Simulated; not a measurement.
# How fast states decay through KI, part 2 of 3

Wanted: the complex bands of KI across its gap.

PBE DFT, plane waves, PAW files (the session's first sound run).

So far, gap on path (eV): step 2 (the bulk crystal and its band edges) 3.33.

### Step 5. Decaying states in the gap, plane (111), k-mesh 9×9×9

Level of this step: PBE DFT, plane waves, PAW files; complex bands by layer matching along the plane's normal.

The same for the (111) plane, at (0, 0) and (0, -0.5), to see how the decay depends on direction.

Contents of input.yaml:

```yaml
crystal:
  lattice:
    - [6.0686685154, 0.0, 0.0]
    - [3.0343342577, 5.2556211015, 0.0]
    - [0.0, 3.503747401, 2.4775235468]
  atoms:
    - { symbol: K, position: [0.0, 0.0, 0.0] }
    - { symbol: I, position: [0.5, 0.0, 0.5] }
kpoints:
  mp_grid: { grid: [9, 9, 9] }
scf:
  occupations: { method: fixed }
hamiltonian:
  xc: pbe
output:
  eigenvalues: true
  transmission:
    leads: [[0, 0]]
    kpoints: [[0.0, 0.0], [0.0, -0.5]]
    e_range: [-1.0, 4.33]
    de: 0.09
```

Launch:

```
dft run input.yaml --threads 2 --pin off --max-ram 4096MiB --backend cpu --events-out ev --progress --plain --runs-dir out
```

Numbers of over 12 decimals in the logs are rounded to 6 here.

What it wrote:

```text
basis.fft_grid_basis auto: the FFT boxes are laid along the combinations [[1, -1, 1], [0, 1, -1], [0, 0, 1]] of the cell's own vectors, 4.291, 4.291 and 4.291 Å long. The dense box has 30×30×30 points. Along the cell's own vectors, as sized, it would have 45×45×30, 2.25 times as many. basis.fft_grid_basis: typed keeps the cell's own vectors: state it where this run's energies or levels are differenced outside the engine with another run's, or held beside a run that keeps those vectors.
[...]
Crystal: 2 atoms, lattice volume = 79.020 Å³
Basis set: ecut = 420 eV, 1551 PW (Γ), FFT grids on a1−a2+a3, a2−a3, a3
Bands: 17, of which v1, the nominal top of the filled ones, is band 13 counted from 1 (12 counted from 0)
Symmetry: 48 space group operations
[...]
k-points: 35 of 729
[...]
SCF iter   1: F=—  HF=-9053.554645 eV  |F-HF|=—  |Δ(HF+E_count)|=         —  Δρ=4.78e-4  dr2=2.30e-4  ethr=1.77e-3  ⟨swp⟩=5.4  Hψ=2749  notcnv=0  defer=62
[...]
SCF iter   6: F=-9053.554218 eV  HF=-9053.554218 eV  |F-HF|=1.99e-8  |Δ(HF+E_count)|=   1.59e-8  Δρ=3.33e-6  dr2=1.42e-8  ethr=2.60e-10  ⟨swp⟩=5.6  Hψ=3407  notcnv=0
SCF 1 converged in 6 iterations: F = -9053.554218 eV  dr2 = 1.42e-8
[...]
transmission: 4 of 8 steps passed
transmission: 8 of 8 steps passed
SCF converged after 6 iterations
Free energy (F): -9053.554218 eV
[...]
Internal energy: -9053.554218 eV  (E = F + TS)
E sigma→0 (E₀):  -9053.554218 eV
Fermi energy:    3.856119 eV
[...]
--- Band table (eV; the first three rows and the last of 35) ---
  k-point 0: bands = [... 9 lower, -7.2844, 3.5145, 3.5145, 3.5145, 7.2088, 8.6481, 8.6481, 12.2461]
  k-point 1: bands = [... 9 lower, -7.1882, 3.1015, 3.3006, 3.3006, 8.0595, 9.1846, 9.1846, 11.9038]
  k-point 2: bands = [... 9 lower, -7.0174, 2.6582, 2.8702, 2.8702, 9.4809, 10.0361, 10.0361, 11.1090]
  k-point 34: bands = [... 9 lower, -6.9703, 1.8444, 2.8968, 3.6956, 9.0687, 9.6001, 11.0128, 11.2934]
--- Transmission ---
  basis      : 283 plane waves across, 4 finite elements along
  points     : 2, as listed
[...]
crystal 0  : K1I1, at the sites [0, 0], period 2.4775 Å: whole cells are its period
[...]
channels       : 0.000000e0 a spin
[...]
slowest decay  : 0.2794 /Å at (0.0000, 0.0000)
```

The job ended after 1.7 min (2 threads of Arm Neoverse N1, shared host; peak memory 0.78 GiB; 3 min of CPU time).

Numbers from this step:

```
free energy                                               : -9053.5542 eV
Fermi energy                                              : 3.856 eV
gap on the k-mesh                                         : 3.353 eV
level to which the leads are filled                       : 1.676 eV from the Fermi level
decay constant at the filling level, zone centre          : 0.2794 Å⁻¹
decay constant at the filling level, slowest listed point : 0.2794 Å⁻¹
```

K parallel (0, 0); values up to 1.5 1/Å, a degenerate pair printed once or twice; energies at which all values exceed this have no row. Table of Im kz of the slowest decaying states by energy, zero at the highest filled level on the SCF mesh:

| energy (eV) | decay 1 (Å⁻¹) | decay 2 (Å⁻¹) | decay 3 (Å⁻¹) | decay 4 (Å⁻¹) |
| --- | --- | --- | --- | --- |
| -1.000 | 0.400 | 1.08 | 1.46 | - |
| -0.460 | 0.460 | 1.06 | 1.41 | - |
| -0.010 | 0.191 | 0.300 | 0.481 | 1.04 |
| 0.530 | 0.263 | 0.423 | 0.491 | 1.02 |
| 0.980 | 0.284 | 0.465 | 0.490 | 1.00 |
| 1.520 | 0.284 | 0.481 | 0.483 | 0.973 |
| 1.970 | 0.268 | 0.469 | 0.480 | 0.948 |
| 2.510 | 0.227 | 0.447 | 0.459 | 0.912 |
| 2.960 | 0.165 | 0.423 | 0.429 | 0.878 |
| 3.500 | 0.377 | 0.386 | 0.831 | 0.962 |
| 4.040 | 0.300 | 0.338 | 0.774 | 0.893 |

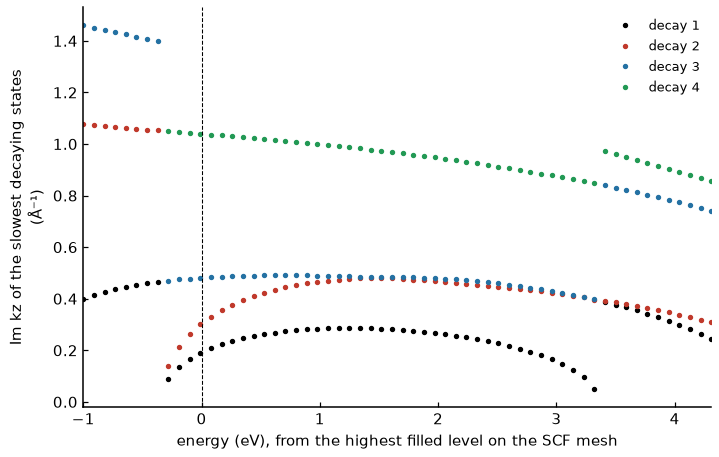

Im kz of the slowest decaying states against energy.

K parallel (0, -0.5); values up to 1.5 1/Å, a degenerate pair printed once or twice; energies at which all values exceed this have no row. The Im kz of the slowest decaying states by energy, zero at the highest filled level on the SCF mesh:

| energy (eV) | decay 1 (Å⁻¹) | decay 2 (Å⁻¹) | decay 3 (Å⁻¹) | decay 4 (Å⁻¹) |
| --- | --- | --- | --- | --- |
| -1.000 | 0.476 | 0.784 | 1.03 | 1.11 |
| -0.460 | 0.514 | 0.682 | 0.989 | 1.06 |
| -0.010 | 0.283 | 0.391 | 0.503 | 0.527 |
| 0.530 | 0.300 | 0.468 | 0.504 | 0.530 |
| 0.980 | 0.370 | 0.520 | 0.526 | 0.571 |
| 1.520 | 0.403 | 0.515 | 0.525 | 0.712 |
| 1.970 | 0.401 | 0.504 | 0.520 | 0.700 |
| 2.510 | 0.372 | 0.488 | 0.507 | 0.676 |
| 2.960 | 0.325 | 0.471 | 0.491 | 0.648 |
| 3.500 | 0.230 | 0.443 | 0.465 | 0.606 |
| 4.040 | 0.406 | 0.431 | 0.553 | 0.658 |

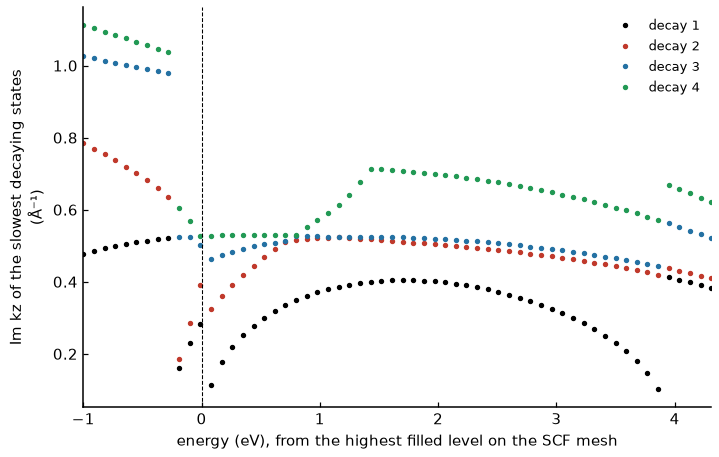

Im kz of the slowest decaying states against energy.

At the listed wavevectors the last open channel is at -0.01 eV and the next at +3.41 eV on the grid. At +1.70 eV, the grid energy nearest the filling level (the middle of the gap on the SCF mesh), the slowest state at the listed wavevectors decays with κ = 0.279 Å⁻¹, its amplitude falling by e over 3.6 Å; the first such run, plane (110), gave 0.269 Å⁻¹.

### Step 6. Band edges at another level

The geometry of step 2 again, with the functional changed.

Total energies of two functionals don't compare.

This step: PBEsol DFT, plane waves, PAW files.

The edges again with PBEsol, at the same atoms.

Contents of input.yaml:

```yaml
crystal:
  lattice:
    - [4.29119666, 0.0, 0.0]
    - [0.0, 4.29119666, 0.0]
    - [0.0, 0.0, 4.29119666]
  atoms:
    - { symbol: K, position: [0.0, 0.0, 0.0] }
    - { symbol: I, position: [0.5, 0.5, 0.5] }
kpoints:
  mp_grid: { grid: [5, 5, 5] }
  band_path: { path: [VBM, CBM], npoints: 30 }
scf:
  occupations: { method: fixed }
hamiltonian:
  xc: pbesol
output:
  eigenvalues: true
```

What it wrote:

```text
[...]
Crystal: 2 atoms, lattice volume = 79.020 Å³
Basis set: ecut = 420 eV, 1551 PW (Γ)
Bands: 17, of which v1, the nominal top of the filled ones, is band 13 counted from 1 (12 counted from 0)
Symmetry: 48 space group operations
[...]
k-points: 10 of 125
[...]
SCF iter   1: F=—  HF=-8951.160064 eV  |F-HF|=—  |Δ(HF+E_count)|=         —  Δρ=2.05e-3  dr2=3.49e-3  ethr=1.77e-3  ⟨swp⟩=5.5  Hψ=782  notcnv=0  defer=15
[...]
SCF iter   6: F=-8951.158816 eV  HF=-8951.158816 eV  |F-HF|=7.45e-9  |Δ(HF+E_count)|=   4.77e-7  Δρ=2.01e-6  dr2=5.68e-9  ethr=3.85e-10  ⟨swp⟩=7.6  Hψ=894  notcnv=0
SCF 1 converged in 6 iterations: F = -8951.158816 eV  dr2 = 5.68e-9
[...]
NSCF: frozen V_eff on 20 k-points
[...]
SCF converged after 6 iterations
Free energy (F): -8951.158816 eV
[...]
Internal energy: -8951.158816 eV  (E = F + TS)
E sigma→0 (E₀):  -8951.158816 eV
Fermi energy:    3.716645 eV
[...]
--- Band table (eV; the first three rows and the last of 10) ---
  k-point 0: bands = [... 9 lower, -7.4285, 3.4086, 3.4086, 3.4086, 6.9609, 8.4523, 8.4523, 12.1510]
  k-point 1: bands = [... 9 lower, -7.3184, 2.5447, 3.4344, 3.4344, 7.7290, 8.7388, 9.3850, 12.0304]
  k-point 2: bands = [... 9 lower, -7.1439, 1.5857, 3.4764, 3.4764, 8.8481, 9.5435, 10.6698, 11.2166]
  k-point 9: bands = [... 9 lower, -6.9555, 2.1921, 2.1921, 2.2167, 9.0198, 9.4018, 9.4018, 12.0623]
```

Wall time 6.5 s (2 threads); peak memory 0.27 GiB.

Numbers from this step:

```yaml
free_energy: -8951.1588 eV
fermi_energy: 3.717 eV
gap_on_the_k_mesh: 3.244 eV
gap_on_path: 3.186 eV, by band count; negative where bands overlap
direct_gap_on_path: 3.552 eV
```

Electronic bands along the path, in eV, zero at the Fermi level (highest filled level under fixed occupations); # counts the bands kept:

| point | #1 | #2 | #3 | #4 | #5 | #6 | #7 |
| --- | --- | --- | --- | --- | --- | --- | --- |
| VBM | -1.68 | -1.68 | 0.06 | 3.88 | 5.67 | 6.82 | 6.82 |
| CBM | -0.31 | -0.31 | -0.31 | 3.24 | 4.74 | 4.74 | 8.43 |

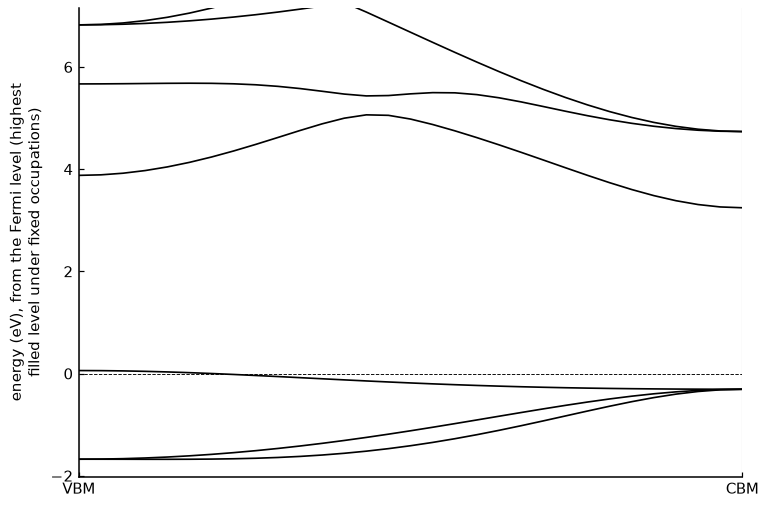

Electronic bands along the path.

The searched edges give 3.19 eV, under the 3.24 eV of the mesh, which misses an edge.

Between step 2 and this run (PBEsol) the value for the gap on path moves from 3.33 eV to 3.19 eV.

### Step 7. Complex bands at another level

This step: PBEsol DFT, plane waves, PAW files; complex bands by layer matching along the plane's normal.

The complex bands at that level, over its own gap, at (0, 0) and (-0.5, -0.5).

Contents of input.yaml:

```yaml
crystal:
  lattice:
    - [4.29119666, 0.0, 0.0]
    - [0.0, 6.0686685154, 0.0]
    - [0.0, 3.0343342577, 3.0343342577]
  atoms:
    - { symbol: K, position: [0.0, 0.0, 0.0] }
    - { symbol: I, position: [0.5, 0.5, 0.0] }
kpoints:
  mp_grid: { grid: [7, 7, 7] }
scf:
  occupations: { method: fixed }
hamiltonian:
  xc: pbesol
output:
  eigenvalues: true
  transmission:
    leads: [[0, 0]]
    kpoints: [[0.0, 0.0], [-0.5, -0.5]]
    e_range: [-1.0, 4.19]
    de: 0.13
```

What it wrote:

```text
[...]
Crystal: 2 atoms, lattice volume = 79.020 Å³
Basis set: ecut = 420 eV, 1551 PW (Γ)
Bands: 17, of which v1, the nominal top of the filled ones, is band 13 counted from 1 (12 counted from 0)
Symmetry: 48 space group operations
[...]
k-points: 20 of 343
[...]
SCF iter   1: F=—  HF=-8951.161920 eV  |F-HF|=—  |Δ(HF+E_count)|=         —  Δρ=2.06e-3  dr2=3.53e-3  ethr=1.77e-3  ⟨swp⟩=5.3  Hψ=1562  notcnv=0  defer=35
[...]
SCF iter   6: F=-8951.160625 eV  HF=-8951.160625 eV  |F-HF|=5.86e-9  |Δ(HF+E_count)|=   3.68e-8  Δρ=2.87e-6  dr2=6.48e-9  ethr=3.85e-10  ⟨swp⟩=6.9  Hψ=1814  notcnv=0
SCF 1 converged in 6 iterations: F = -8951.160625 eV  dr2 = 6.48e-9
[...]
transmission: 4 of 8 steps passed
transmission: 8 of 8 steps passed
SCF converged after 6 iterations
Free energy (F): -8951.160625 eV
[...]
Internal energy: -8951.160625 eV  (E = F + TS)
E sigma→0 (E₀):  -8951.160625 eV
Fermi energy:    3.741731 eV
[...]
--- Band table (eV; the first three rows and the last of 20) ---
  k-point 0: bands = [... 9 lower, -7.4310, 3.4067, 3.4067, 3.4067, 6.9601, 8.4518, 8.4518, 12.1513]
  k-point 1: bands = [... 9 lower, -7.3213, 2.8288, 3.0523, 3.4414, 7.8299, 8.9024, 9.2082, 11.7402]
  k-point 2: bands = [... 9 lower, -7.1521, 2.1888, 2.4555, 3.5721, 8.7736, 9.1523, 10.8184, 11.0379]
  k-point 19: bands = [... 9 lower, -6.9358, 2.1429, 2.1429, 2.1610, 9.1102, 9.3505, 9.3505, 12.3055]
--- Transmission ---
  basis      : 235 plane waves across, 4 finite elements along
  points     : 2, as listed
[...]
crystal 0  : K1I1, at the sites [0, 0], period 3.0343 Å: whole cells are its period
[...]
channels       : 0.000000e0 a spin
[...]
slowest decay  : 0.2621 /Å at (0.0000, 0.0000)
```

Run time: 36 s. Hardware: 2 threads; peak memory 0.52 GiB.

Numbers from this step:

```yaml
free_energy: -8951.1606 eV
fermi_energy: 3.742 eV
gap_on_the_k_mesh: 3.218 eV
level_to_which_the_leads_are_filled: 1.609 eV from the Fermi level
decay_constant_at_the_filling_level_zone_centre: 0.2621 Å⁻¹
decay_constant_at_the_filling_level_slowest_listed_point: 0.2621 Å⁻¹
```

K parallel (0, 0); values up to 1.5 1/Å, a degenerate pair printed once or twice; energies at which all values exceed this have no row. Im kz of the slowest decaying states against energy, zero at the highest filled level on the SCF mesh:

| energy (eV) | decay 1 (Å⁻¹) | decay 2 (Å⁻¹) | decay 3 (Å⁻¹) | decay 4 (Å⁻¹) |
| --- | --- | --- | --- | --- |
| -1.000 | 0.451 | 0.737 | 1.04 | 1.19 |
| -0.480 | 0.480 | 0.527 | 0.998 | 1.15 |
| 0.040 | 0.0782 | 0.181 | 0.254 | 0.485 |
| 0.560 | 0.243 | 0.349 | 0.458 | 0.477 |
| 0.950 | 0.262 | 0.383 | 0.464 | 0.528 |
| 1.470 | 0.265 | 0.404 | 0.438 | 0.571 |
| 1.990 | 0.247 | 0.402 | 0.406 | 0.587 |
| 2.510 | 0.205 | 0.353 | 0.392 | 0.586 |
| 3.030 | 0.115 | 0.286 | 0.362 | 0.571 |
| 3.550 | 0.180 | 0.316 | 0.471 | 0.553 |
| 3.940 | 0.266 | 0.381 | 0.531 | 0.668 |

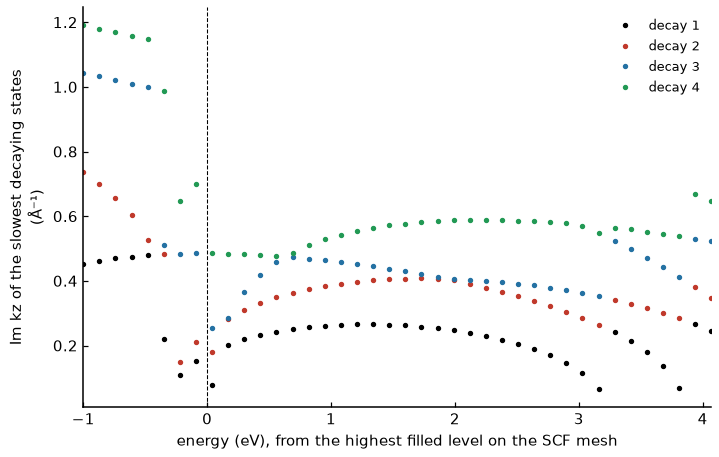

Im kz of the slowest decaying states against energy.

K parallel (-0.5, -0.5); values up to 1.5 1/Å, a degenerate pair printed once or twice; energies at which all values exceed this have no row. Im kz of the slowest decaying states against energy, zero at the highest filled level on the SCF mesh:

| energy (eV) | decay 1 (Å⁻¹) | decay 2 (Å⁻¹) | decay 3 (Å⁻¹) | decay 4 (Å⁻¹) |
| --- | --- | --- | --- | --- |
| -1.000 | 0.0172 | 0.449 | 1.29 | 1.30 |
| -0.480 | 0.497 | 1.26 | 1.28 | - |
| 0.040 | 0.0382 | 0.514 | 1.22 | 1.27 |
| 0.560 | 0.264 | 0.512 | 1.18 | 1.25 |
| 0.950 | 0.325 | 0.502 | 1.14 | 1.24 |
| 1.470 | 0.371 | 0.478 | 1.10 | 1.23 |
| 1.990 | 0.395 | 0.441 | 1.05 | 1.21 |
| 2.510 | 0.390 | 0.403 | 0.997 | 1.19 |
| 3.030 | 0.318 | 0.398 | 0.943 | 1.17 |
| 3.550 | 0.200 | 0.381 | 0.885 | 1.09 |
| 3.940 | 0.360 | 0.840 | 1.03 | 1.13 |

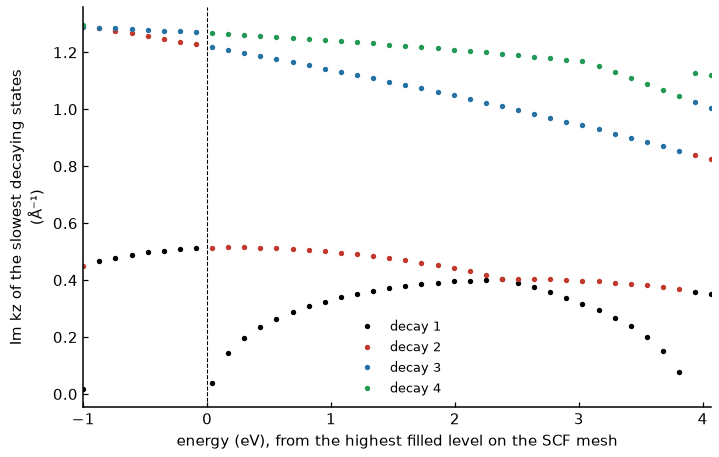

Im kz of the slowest decaying states, plotted against energy.

At the listed wavevectors the last open channel is at -0.09 eV and the next at +3.29 eV on the grid. At +1.60 eV, the grid energy nearest the filling level (the middle of the gap on the SCF mesh), the slowest state at the listed wavevectors decays with κ = 0.262 Å⁻¹, its amplitude falling by e over 3.8 Å; the first such run, plane (110), gave 0.269 Å⁻¹ over as many of its listed wavevectors.

[end of part 2 of 3]

[Logs are printed without paths, hosts, clocks, repeated set-up lines and the standing remarks that a program may print on its own settings, such as how far it seeks lower states.]

[Hosts, paths, dates, database ids (printed as entryN), source tags and the programs' standing remarks are cut or masked in the printed files.]
